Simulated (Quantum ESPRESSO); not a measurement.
# KNiF₃: moments and energy under compression and expansion

KNiF₃, cubic, space group Pm3̄m (No. 221), a = 4.000 Å. Three magnetic states were followed over a range of volumes, computed with LDA+U in Quantum ESPRESSO (a plane-wave cutoff of 544 eV and 6 × 6 × 6 k-points), with U = 6 eV on Ni d; the cell was scaled and nothing relaxed.

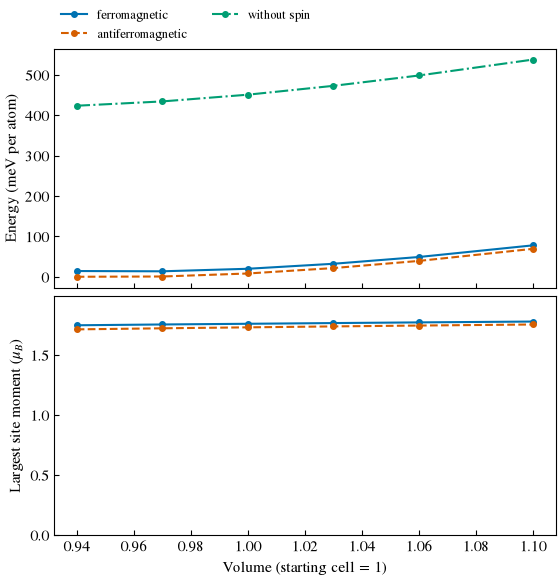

In the antiferromagnetic state 4 of 6 magnetic neighbours at 4.00 Å are antiparallel. Of the states tried, the antiferromagnetic one is lowest at every volume. Volume hardly changes the moment of the antiferromagnetic state: it stays between 1.71 and 1.75 μB. The measured Néel temperature is about 245 K (arXiv:2110.13026), though the pattern of that order isn't compared here.

Wall times in the study that this comes from, which may hold more runs than are used here (Quantum ESPRESSO's pw.x, SCF, KNiF3, cutoff 544.2 eV), all on 2 MPI ranks of Arm Neoverse V1, shared host:

| level | atoms | k-mesh | runs | wall time |
| --- | --- | --- | --- | --- |
| LDA+U, spin-polarised | 5 | 6×6×6 | 6 | 30 to 34 s each |
| LDA+U, spin-polarised | 10 | 6×3×6 | 6 | 3.4 to 4.1 min each |
| LDA+U | 5 | 6×6×6 | 6 | 18 to 20 s each |

[This study's Quantum ESPRESSO runs used version 7.5.]
